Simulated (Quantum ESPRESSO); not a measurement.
# Rb2MnF4: parallel and opposed starts, part 3 of 3

A self-consistent run ends on one state, which hangs on the start. Several orders of Rb2MnF4 are started in Quantum ESPRESSO and their energies compared.

Quantum ESPRESSO 7.5; PBE with U = 4 eV on Mn d (ortho-atomic projectors); plane waves with GBRV 1.5 PBE potentials, no spin-orbit coupling.

So far, largest spin moment in the atom's sphere (μB): step 2 (start 1: ferro +) 4.23; step 3 (start 2: antiferro q=(0,0,1/2) +−) 4.21.

## Step 4: Run 3 (antiferro q=(0,1/2,0) +−)

The cell is doubled to 14 atoms to hold this order.

pw.in reads:

```
&CONTROL
  calculation = 'scf'
  prefix = 'pwscf'
  outdir = './tmp'
  pseudo_dir = './pseudo'
  disk_io = 'nowf'
/
&SYSTEM
  ibrav = 0
  celldm(1) = 8
  nat = 14
  ntyp = 4
  ecutwfc = 40
  ecutrho = 280
  nbnd = 79
  occupations = 'smearing'
  smearing = 'fd'
  degauss = 0.00367493
  nspin = 2
  starting_magnetization(1) = 0
  starting_magnetization(2) = 0.3
  starting_magnetization(3) = -0.3
  starting_magnetization(4) = 0
/
&ELECTRONS
  conv_thr = 2.8d-08
  electron_maxstep = 150
  mixing_beta = 0.3
/
ATOMIC_SPECIES
Rb     85.4678 rb_pbe_v1.uspp.F.UPF
Mn1    54.9380 mn_pbe_v1.5.uspp.F.UPF
Mn2    54.9380 mn_pbe_v1.5.uspp.F.UPF
F      18.9984 f_pbe_v1.4.uspp.F.UPF
CELL_PARAMETERS alat
  -0.4960531077143    0.4960531077143    1.6263455460061
   0.9921062154285   -0.9921062154285    3.2526910920121
   0.4960531077143    0.4960531077143   -1.6263455460061
ATOMIC_POSITIONS crystal
Rb      0.3536892100    0.1768446050    0.0000000000
Rb      0.3536892100    0.6768446050    0.0000000000
Rb      0.6463107900    0.3231553950    0.0000000000
Rb      0.6463107900    0.8231553950    0.0000000000
Mn1     0.0000000000    0.0000000000    0.0000000000
Mn2     0.0000000000    0.5000000000    0.0000000000
F       0.1527466900    0.0763733450    0.0000000000
F       0.1527466900    0.5763733450    0.0000000000
F       0.8472533100    0.4236266550    0.0000000000
F       0.8472533100    0.9236266550    0.0000000000
F       0.5000000000    0.0000000000    0.5000000000
F       0.5000000000    0.5000000000    0.5000000000
F       0.0000000000    0.2500000000    0.5000000000
F       0.0000000000    0.7500000000    0.5000000000
K_POINTS automatic
8 4 8 0 0 0
HUBBARD {ortho-atomic}
U Mn1-3d 4.0000
U Mn2-3d 4.0000
```

The run is started by

```bash
$ OMP_NUM_THREADS=1 mpirun -n 4 pw.x -nk 4 -in pw.in > pw.out
```

What it wrote:

```text
     [... lines left out ...]
Program PWSCF v.7.5 starts
     [... lines left out ...]
     number of atoms/cell      =           14
     [... lines left out ...]
     number of electrons       =       122.00
     number of Kohn-Sham states=           79
     kinetic-energy cutoff     =      40.0000  Ry
     charge density cutoff     =     280.0000  Ry
     scf convergence threshold =      2.8E-08
     [... lines left out ...]
      4 Sym. Ops., with inversion, found
     [... lines left out ...]
     number of k points=    78  Fermi-Dirac smearing, width (Ry)=  0.0037
     [... lines left out ...]
     iteration # 11     ecut=    40.00 Ry     beta= 0.30
     [... lines left out ...]
     Magnetic moment per site  (integrated on atomic sphere of radius R)
     atom   1 (R=0.270)  charge=  7.0140  magn=  0.0005
     atom   2 (R=0.270)  charge=  7.0140  magn= -0.0005
     atom   3 (R=0.270)  charge=  7.0140  magn= -0.0005
     atom   4 (R=0.270)  charge=  7.0140  magn=  0.0005
     atom   5 (R=0.205)  charge= 12.3460  magn=  4.2180
     atom   6 (R=0.205)  charge= 12.3460  magn= -4.2180
     atom   7 (R=0.205)  charge=  6.6728  magn=  0.0289
     atom   8 (R=0.205)  charge=  6.6728  magn= -0.0289
     atom   9 (R=0.205)  charge=  6.6728  magn= -0.0289
     atom  10 (R=0.205)  charge=  6.6728  magn=  0.0289
     atom  11 (R=0.205)  charge=  6.7105  magn=  0.0533
     atom  12 (R=0.205)  charge=  6.7105  magn= -0.0533
     atom  13 (R=0.205)  charge=  6.7104  magn=  0.0000
     atom  14 (R=0.205)  charge=  6.7104  magn=  0.0000
     [... lines left out ...]
     Tr[ns(  5)] (up, down, total) =   4.98236  0.22099  5.20334
     [... lines left out ...]
     Tr[ns(  6)] (up, down, total) =   0.22099  4.98236  5.20334
     [... lines left out ...]
     the Fermi energy is     6.7589 ev
!    total energy              =   -1025.31002096 Ry
     estimated scf accuracy    <          7.9E-09 Ry
     smearing contrib. (-TS)   =      -0.00000000 Ry
     [... lines left out ...]
     total magnetization       =     0.00 Bohr mag/cell
     absolute magnetization    =     9.90 Bohr mag/cell
     convergence has been achieved in  11 iterations
```

It took 18 min on 4 MPI ranks of Intel Xeon 6975P-C (Granite Rapids), shared host; peak memory 3.1 GiB; 70 min of CPU time.

Spin moment in the atom's sphere by atom:

```tsv
atom	spin moment in the atom's sphere (μB)
Rb1	0.00
Rb2	0.00
Rb3	0.00
Rb4	0.00
Mn5	4.22
Mn6	-4.22
F7	0.03
F8	-0.03
F9	-0.03
F10	0.03
F11	0.05
F12	-0.05
F13	0.00
F14	0.00
```

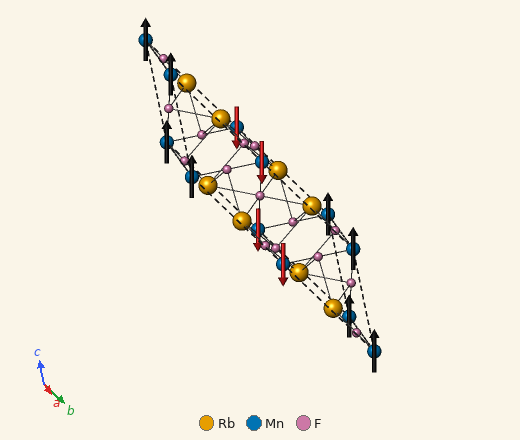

Spin moment in the atom's sphere as arrows, the longest 4.22 μB. Up and down stand for the sign. Arrows give size and sign along the axis of quantisation, drawn up and down the page. The two directions have two colours. Some periodic images of atoms are drawn too.

Numbers from this step:

```yaml
smearing_term_ts: 2.17e-11 eV
magnetization: 0 μB
absolute_magnetization: 9.903 μB
final_state: antiferromagnetic
```

## Step 5: Start 4: no spin polarisation

pw.in reads:

```
&CONTROL
  calculation = 'scf'
  prefix = 'pwscf'
  outdir = './tmp'
  pseudo_dir = './pseudo'
  disk_io = 'nowf'
/
&SYSTEM
  ibrav = 0
  celldm(1) = 8
  nat = 7
  ntyp = 3
  ecutwfc = 40
  ecutrho = 280
  nbnd = 42
  occupations = 'smearing'
  smearing = 'fd'
  degauss = 0.00367493
/
&ELECTRONS
  conv_thr = 1.4d-08
  electron_maxstep = 150
  mixing_beta = 0.3
/
ATOMIC_SPECIES
Rb     85.4678 rb_pbe_v1.uspp.F.UPF
Mn     54.9380 mn_pbe_v1.5.uspp.F.UPF
F      18.9984 f_pbe_v1.4.uspp.F.UPF
CELL_PARAMETERS alat
  -0.4960531077143    0.4960531077143    1.6263455460061
   0.4960531077143   -0.4960531077143    1.6263455460061
   0.4960531077143    0.4960531077143   -1.6263455460061
ATOMIC_POSITIONS crystal
Rb      0.3536892100    0.3536892100    0.0000000000
Rb      0.6463107900    0.6463107900    0.0000000000
Mn      0.0000000000    0.0000000000    0.0000000000
F       0.1527466900    0.1527466900    0.0000000000
F       0.8472533100    0.8472533100    0.0000000000
F       0.5000000000    0.0000000000    0.5000000000
F       0.0000000000    0.5000000000    0.5000000000
K_POINTS automatic
8 8 8 0 0 0
HUBBARD {ortho-atomic}
U Mn-3d 4.0000
```

What it wrote:

```text
     [... lines left out ...]
Program PWSCF v.7.5 starts
     [... lines left out ...]
     number of atoms/cell      =            7
     [... lines left out ...]
     number of electrons       =        61.00
     number of Kohn-Sham states=           42
     kinetic-energy cutoff     =      40.0000  Ry
     charge density cutoff     =     280.0000  Ry
     scf convergence threshold =      1.4E-08
     [... lines left out ...]
     16 Sym. Ops., with inversion, found
     [... lines left out ...]
     number of k points=    59  Fermi-Dirac smearing, width (Ry)=  0.0037
     [... lines left out ...]
     iteration # 12     ecut=    40.00 Ry     beta= 0.30
     [... lines left out ...]
     Tr[ns(  3)] =   5.45223
     [... lines left out ...]
     the Fermi energy is     6.0311 ev
!    total energy              =    -512.32160780 Ry
     estimated scf accuracy    <          2.4E-09 Ry
     smearing contrib. (-TS)   =      -0.00218314 Ry
     [... lines left out ...]
     convergence has been achieved in  12 iterations
```

Wall time 94 s (4 MPI ranks); peak memory 0.79 GiB.

This step gave:

```
smearing term TS : 0.02970 eV
final state      : non-magnetic (no spin polarisation)
```

## Step 6: Ranking

An order is kept where moments of 0.15 μB or more survive with the typed signs; meshes match where a doubled cell samples the same k points as the first cell.

Orders:

```tsv
start	final state	typed order kept	energy over the lowest (meV a seeded atom)	largest site moment (μB)	net moment (μB a cell of the first run)	mesh matched	CPU time (s)
ferro +	ferromagnetic	yes	21.05	4.225	5	yes	778
antiferro q=(0,0,1/2) +-	antiferromagnetic	yes	0	4.211	0	yes	2532
antiferro q=(0,1/2,0) +-	antiferromagnetic	yes	10.18	4.218	0	yes	4221
no spin polarisation	non-magnetic	-	4546	0	0	yes	372.6
```

## Step 7: Couplings from the energies

E = −Σ J e·e over ordered pairs of unit vectors, so each pair counts twice. As many shells are taken as there are differences of energy, so the couplings are solved for and no residual tests the model; further shells are folded in, and shells whose pairs keep their relative signs in all orders cancel and are not probed. Couplings from the energies:

```tsv
pair	distance (Å)	neighbours an atom	J (meV)
Mn-Mn	4.2	4	-2.632
Mn-Mn	5.94	4	-0.04324
```

## Step 8: Occupations of the corrected shells in the lowest state

Occupations of the Hubbard shells:

```tsv
block	type	shell	spin	electrons	occupation numbers
5	Mn1	3d	up	4.982	0.994 0.995 0.997 0.998 0.998
5	Mn1	3d	down	0.2257	0.023 0.024 0.024 0.075 0.079
6	Mn2	3d	up	0.2257	0.023 0.024 0.024 0.075 0.079
6	Mn2	3d	down	4.982	0.994 0.995 0.997 0.998 0.998
```

## Step 9: What came out

```yaml
lowest_state_found: antiferromagnetic (from antiferro q=(0,0,1/2) +-)
largest_site_moment: 4.21 μB
next_state_with_moments: antiferromagnetic, 10.2 meV a seeded atom higher
state_without_moments_under_the_same_u: 4546 meV a seeded atom higher
j_of_the_weightiest_shell: -2.63 meV
```

Under a U the spinless run pays the Hubbard penalty of a partly filled shell, so its energy overstates what forming the moments gains. The largest moment changes by 0.34 % between the kept orders, as for well localised moments. Only these 4 starts were compared; other wavevectors, canted and longer-period orders were not.

[Logs and program files are shortened in this print: banners, set-up blocks, solver, clock and traceback lines can be left out without a mark of their own.]

[Logs are printed without paths, hosts, clocks, repeated set-up lines and the standing remarks that a program may print on its own settings, such as how far it seeks lower states.]

[Hosts, paths, dates, database ids (printed as entryN), source tags and the programs' standing remarks are cut or masked in the printed files.]

[Where a cell is said to come from a database of computed structures, the database is the Materials Project.]
